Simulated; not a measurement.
# Cu: a frozen normal mode

This session takes Cu and sets out to trace the energy along mode 6.

Program: an electronic-structure code. Level of theory: DFT PBEsol, scalar-relativistic, plane waves, PAW. These are calculated values, not measurements.

## Step 1: The starting structure

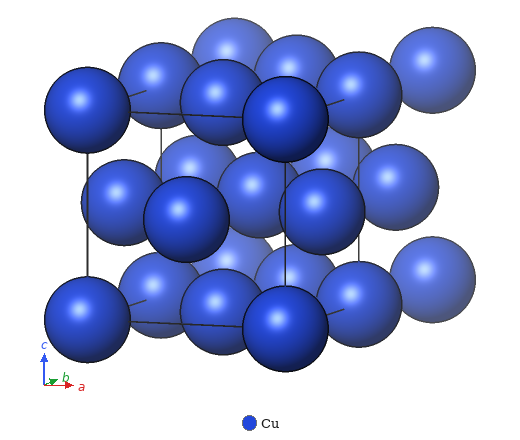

Start, viewed slightly off an axis; copper blue. 1×2×1 cells are drawn. Atoms on the faces are drawn again on the opposite ones. The cell drawn here is the conventional one.

Structure file:

```
CELL_PARAMETERS angstrom
0.00000 -1.80750 -1.80750
0.00000 1.80750 -1.80750
3.61500 0.00000 0.00000
ATOMIC_POSITIONS crystal
Cu 0.50000 0.50000 0.50000
Cu 0.00000 0.00000 0.00000
```

The cell is taken as given, not relaxed at this level.

## Step 2: Zero of energy

The cell is repeated 2 times, 2 atoms in all. Reference values: F = -13177.5287 eV; pressure -6.48 GPa; largest force 0.000 eV/Å; gap on the mesh none (metal). It was computed beforehand with the settings of the runs below.

## Step 3: The scan: a frozen normal mode

Mode 6 of the phonon run on this cell, counted from the lowest, is frozen in: each atom moves by x times its row below, so x is the largest displacement.

```
atom      ux     uy     uz
 Cu1   1.000  0.000  0.000
 Cu2  -1.000  0.000  0.000
```

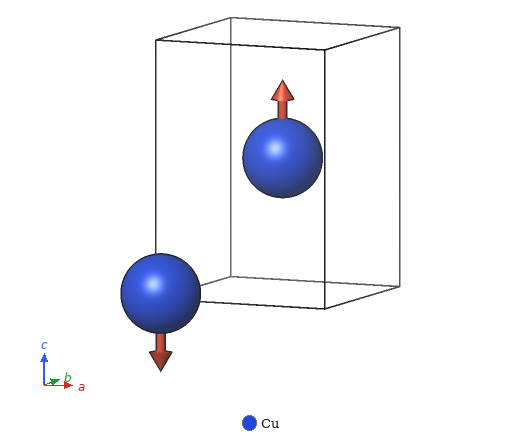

The mode's pattern as arrows, enlarged. Each atom of the cell is drawn once.

## Step 4: Point x = -0.300 Å

The input, input.yaml:

```yaml
crystal:
  lattice:
    - [0.0, -1.8075, -1.8075]
    - [0.0, 1.8075, -1.8075]
    - [3.615, 0.0, 0.0]
  atoms:
    - { symbol: Cu, position: [0.5, 0.5, 0.4170124481] }
    - { symbol: Cu, position: [0.0, 0.0, 0.0829875519] }
basis:
  ecutwfc: 420
kpoints:
  mp_grid: { grid: [18, 18, 14] }
hamiltonian:
  xc: pbesol
scf:
  occupations: { method: gaussian, width: 0.15 }
output:
  forces: true
  stress: true
  eigenvalues: true
```

Command:

```console
dft run input.yaml --threads 2 --pin off --max-ram 5120MiB --backend cpu --events-out ev --progress --plain --runs-dir out
```

What it wrote, cut to the lines that bear on the results:

```text
Warning: RAYON_NUM_THREADS=2 ignored (pool sized by the plan → 2); use --threads N
[...]
Pseudopotentials: kind: paw
Pseudopotential: Cu, paw, valence charge 19, recommended cutoff 420 eV (normal), Cu.paw
Functional definition: PBEsol
[...]
Crystal: 2 atoms, lattice volume = 23.621 Å³
Basis set: ecut = 420 eV, 481 PW (Γ), exchange–correlation on 36×36×50 points (8 copies of the dense FFT grid, shifted against one another)
Bands: 23, of which v1, the nominal top of the filled ones, is band 19 counted from 1 (18 counted from 0)
Symmetry: 16 space group operations
Space group: P4/nmm (ITA 129), of the structure as read, at distance tolerance 2.9e-5 Å
k-points: 440 of 4536
[...]
SCF iter   1: F=—  HF=-13176.239953 eV  |F-HF|=—  |Δ(HF+E_count)|=         —  Δρ=2.01e-2  dr2=5.21e-2  ethr=1.77e-3  ⟨swp⟩=5.0  Hψ=37007  notcnv=0
[...]
SCF iter   6: F=-13176.228300 eV  HF=-13176.228300 eV  |F-HF|=6.27e-9  |Δ(HF+E_count)|=   6.65e-7  Δρ=5.67e-6  dr2=8.61e-9  ethr=2.63e-10  ⟨swp⟩=6.0  Hψ=47670  notcnv=0
[...]
SCF converged after 6 iterations
Free energy (F): -13176.228300 eV
[...]
E sigma→0 (E₀):  -13176.224968 eV
Entropy (-TS):   -0.006664 eV (-3.332 meV/atom)
Fermi energy:    16.687428 eV
[...]
--- Forces (eV/Å), atoms counted from 1 ---
  atom   1  Cu     4.77917401     0.00000000    -0.00000000
  atom   2  Cu    -4.77917401    -0.00000000    -0.00000000
[...]
--- Stress (GPa, compression-positive) ---
       19.638113       0.000000       0.000000
        0.000000      31.567638       0.000000
        0.000000      -0.000000      31.567638
  P = ⅓ Tr σ = 27.5911 GPa (275.911 kbar)
--- Band table (eV; the first three rows and the last of 440) ---
  k-point 0: bands = ["-95.8533", "-95.7688", "-53.4277", "-53.4277", "-53.3982", "-53.2415", "-53.2415", "-53.2301", "7.0242", "11.2264", "11.3794", "13.2830", "13.2830", "13.5627", "13.9158", "13.9237", "14.9143", "14.9143", "15.2276", "19.8572", "22.3207", "29.5407", "29.5407"]
[...]
```

Run time: 2.2 s. Hardware: 2 threads of AMD EPYC 9R45 (Zen 5), shared host; peak memory 0.52 GiB.

## Step 5: At x = 0.225 Å

Changes to input.yaml since step 4:

```diff
@@ -6,4 +6,4 @@
   atoms:
-    - { symbol: Cu, position: [0.5, 0.5, 0.4170124481] }
-    - { symbol: Cu, position: [0.0, 0.0, 0.0829875519] }
+    - { symbol: Cu, position: [0.5, 0.5, 0.5622406639] }
+    - { symbol: Cu, position: [0.0, 0.0, -0.0622406639] }
 basis:
```

Command:

```console
dft run input.yaml --threads 2 --pin off --max-ram 5120MiB --backend cpu --events-out ev --progress --plain --runs-dir out
```

What it wrote, cut to the lines that bear on the results:

```text
Warning: RAYON_NUM_THREADS=2 ignored (pool sized by the plan → 2); use --threads N
[...]
[... 3 set-up lines as earlier in the session ...]
[...]
Crystal: 2 atoms, lattice volume = 23.621 Å³
Basis set: ecut = 420 eV, 481 PW (Γ), exchange–correlation on 36×36×50 points (8 copies of the dense FFT grid, shifted against one another)
Bands: 23, of which v1, the nominal top of the filled ones, is band 19 counted from 1 (18 counted from 0)
[... 2 set-up lines as earlier in the session ...]
k-points: 440 of 4536
[...]
SCF iter   1: F=—  HF=-13176.844127 eV  |F-HF|=—  |Δ(HF+E_count)|=         —  Δρ=2.04e-2  dr2=5.20e-2  ethr=1.77e-3  ⟨swp⟩=4.9  Hψ=36798  notcnv=0
[...]
SCF iter   6: F=-13176.832420 eV  HF=-13176.832420 eV  |F-HF|=6.51e-9  |Δ(HF+E_count)|=   5.04e-7  Δρ=3.94e-6  dr2=6.24e-9  ethr=2.63e-10  ⟨swp⟩=5.7  Hψ=45442  notcnv=0
[...]
SCF converged after 6 iterations
Free energy (F): -13176.832420 eV
[...]
E sigma→0 (E₀):  -13176.828926 eV
Entropy (-TS):   -0.006987 eV (-3.494 meV/atom)
Fermi energy:    16.649905 eV
[...]
--- Forces (eV/Å), atoms counted from 1 ---
  atom   1  Cu    -3.31034251    -0.00000000    -0.00000000
  atom   2  Cu     3.31034251     0.00000000    -0.00000000
[...]
--- Stress (GPa, compression-positive) ---
        9.646424       0.000000       0.000000
        0.000000      13.956850      -0.000000
        0.000000       0.000000      13.956850
  P = ⅓ Tr σ = 12.5200 GPa (125.200 kbar)
--- Band table (eV; the first three rows and the last of 440) ---
  k-point 0: bands = ["-95.7677", "-95.7160", "-53.3293", "-53.3084", "-53.3084", "-53.1932", "-53.1932", "-53.1821", "7.0718", "11.4813", "11.6419", "13.3830", "13.3830", "13.7689", "13.9622", "14.1345", "15.0440", "15.0440", "15.1075", "19.0901", "22.8408", "29.5503", "29.5503"]
[...]
```

It took 2.1 s on 2 threads of AMD EPYC 9R45 (Zen 5), shared host; peak memory 0.53 GiB.

## Step 6: Point x = -0.150 Å

Changes to input.yaml since step 5:

```diff
@@ -6,4 +6,4 @@
   atoms:
-    - { symbol: Cu, position: [0.5, 0.5, 0.5622406639] }
-    - { symbol: Cu, position: [0.0, 0.0, -0.0622406639] }
+    - { symbol: Cu, position: [0.5, 0.5, 0.4585062241] }
+    - { symbol: Cu, position: [0.0, 0.0, 0.0414937759] }
 basis:
```

Command:

```console
dft run input.yaml --threads 2 --pin off --max-ram 5120MiB --backend cpu --events-out ev --progress --plain --runs-dir out
```

What it wrote, cut to the lines that bear on the results:

```text
Warning: RAYON_NUM_THREADS=2 ignored (pool sized by the plan → 2); use --threads N
[...]
[... 3 set-up lines as earlier in the session ...]
[...]
Crystal: 2 atoms, lattice volume = 23.621 Å³
Basis set: ecut = 420 eV, 481 PW (Γ), exchange–correlation on 36×36×50 points (8 copies of the dense FFT grid, shifted against one another)
Bands: 23, of which v1, the nominal top of the filled ones, is band 19 counted from 1 (18 counted from 0)
[... 2 set-up lines as earlier in the session ...]
k-points: 440 of 4536
[...]
SCF iter   1: F=—  HF=-13177.243761 eV  |F-HF|=—  |Δ(HF+E_count)|=         —  Δρ=2.05e-2  dr2=5.20e-2  ethr=1.77e-3  ⟨swp⟩=5.0  Hψ=36999  notcnv=0
[...]
SCF iter   6: F=-13177.232021 eV  HF=-13177.232021 eV  |F-HF|=8.06e-9  |Δ(HF+E_count)|=   3.02e-7  Δρ=4.40e-6  dr2=1.20e-9  ethr=1.75e-10  ⟨swp⟩=5.8  Hψ=45660  notcnv=0
[...]
SCF converged after 6 iterations
Free energy (F): -13177.232021 eV
[...]
E sigma→0 (E₀):  -13177.228704 eV
Entropy (-TS):   -0.006634 eV (-3.317 meV/atom)
Fermi energy:    16.615799 eV
[...]
--- Forces (eV/Å), atoms counted from 1 ---
  atom   1  Cu     2.05033340     0.00000000     0.00000000
  atom   2  Cu    -2.05033340    -0.00000000     0.00000000
[...]
--- Stress (GPa, compression-positive) ---
        1.114296       0.000000       0.000000
        0.000000       2.287392      -0.000000
        0.000000       0.000000       2.287392
  P = ⅓ Tr σ = 1.8964 GPa (18.964 kbar)
--- Band table (eV; the first three rows and the last of 440) ---
  k-point 0: bands = ["-95.7113", "-95.6793", "-53.2777", "-53.2307", "-53.2307", "-53.1589", "-53.1589", "-53.1526", "7.1074", "11.5894", "11.9347", "13.4829", "13.4829", "13.6627", "14.2266", "14.2908", "15.0346", "15.1081", "15.1081", "18.4975", "23.2747", "29.5560", "29.5560"]
[...]
```

Run time: 2.2 s. Hardware: 2 threads of AMD EPYC 9R45 (Zen 5), shared host; peak memory 0.52 GiB.

## Step 7: x = 0.075 Å

Changes to input.yaml since step 6:

```diff
@@ -6,4 +6,4 @@
   atoms:
-    - { symbol: Cu, position: [0.5, 0.5, 0.4585062241] }
-    - { symbol: Cu, position: [0.0, 0.0, 0.0414937759] }
+    - { symbol: Cu, position: [0.5, 0.5, 0.520746888] }
+    - { symbol: Cu, position: [0.0, 0.0, -0.020746888] }
 basis:
```

Command:

```console
dft run input.yaml --threads 2 --pin off --max-ram 5120MiB --backend cpu --events-out ev --progress --plain --runs-dir out
```

What it wrote, cut to the lines that bear on the results:

```text
[...]
SCF converged after 6 iterations
Free energy (F): -13177.456634 eV
[...]
E sigma→0 (E₀):  -13177.453273 eV
Entropy (-TS):   -0.006723 eV (-3.361 meV/atom)
Fermi energy:    16.597578 eV
[...]
--- Forces (eV/Å), atoms counted from 1 ---
  atom   1  Cu    -0.97056421    -0.00000000    -0.00000000
  atom   2  Cu     0.97056421     0.00000000    -0.00000000
[...]
--- Stress (GPa, compression-positive) ---
       -4.698237       0.000000      -0.000000
        0.000000      -4.241978       0.000000
       -0.000000       0.000000      -4.241978
  P = ⅓ Tr σ = -4.3941 GPa (-43.941 kbar)
--- Band table (eV; the first three rows and the last of 440) ---
  k-point 0: bands = ["-95.6800", "-95.6583", "-53.2473", "-53.1875", "-53.1875", "-53.1387", "-53.1387", "-53.1381", "7.1295", "11.6672", "12.1078", "13.5536", "13.5536", "13.6010", "14.3756", "14.3886", "14.9960", "15.1341", "15.1341", "18.1208", "23.5670", "29.5591", "29.5591"]
[...]
```

Wall time 2.1 s (2 threads of AMD EPYC 9R45 (Zen 5), shared host); peak memory 0.52 GiB.

## Step 8: At x = 0.263 Å

Changes to input.yaml since step 7:

```diff
@@ -6,4 +6,4 @@
   atoms:
-    - { symbol: Cu, position: [0.5, 0.5, 0.520746888] }
-    - { symbol: Cu, position: [0.0, 0.0, -0.020746888] }
+    - { symbol: Cu, position: [0.5, 0.5, 0.5726141079] }
+    - { symbol: Cu, position: [0.0, 0.0, -0.0726141079] }
 basis:
```

Command:

```console
dft run input.yaml --threads 2 --pin off --max-ram 5120MiB --backend cpu --events-out ev --progress --plain --runs-dir out
```

What it wrote, cut to the lines that bear on the results:

```text
[...]
SCF converged after 6 iterations
Free energy (F): -13176.557936 eV
[...]
E sigma→0 (E₀):  -13176.554514 eV
Entropy (-TS):   -0.006842 eV (-3.421 meV/atom)
Fermi energy:    16.668862 eV
[...]
--- Forces (eV/Å), atoms counted from 1 ---
  atom   1  Cu    -4.01865215    -0.00000000     0.00000000
  atom   2  Cu     4.01865215     0.00000000     0.00000000
[...]
--- Stress (GPa, compression-positive) ---
       14.551147       0.000000       0.000000
        0.000000      21.972911       0.000000
        0.000000      -0.000000      21.972911
  P = ⅓ Tr σ = 19.4990 GPa (194.990 kbar)
--- Band table (eV; the first three rows and the last of 440) ---
  k-point 0: bands = ["-95.8065", "-95.7402", "-53.3621", "-53.3621", "-53.3619", "-53.2154", "-53.2154", "-53.2035", "7.0495", "11.4268", "11.4497", "13.3308", "13.3308", "13.7808", "13.8401", "14.0337", "14.9895", "14.9895", "15.1609", "19.4549", "22.5883", "29.5461", "29.5461"]
[...]
```

It took 2.1 s on 2 threads of AMD EPYC 9R45 (Zen 5), shared host; peak memory 0.52 GiB.

(Continued in part 2 of 2.)
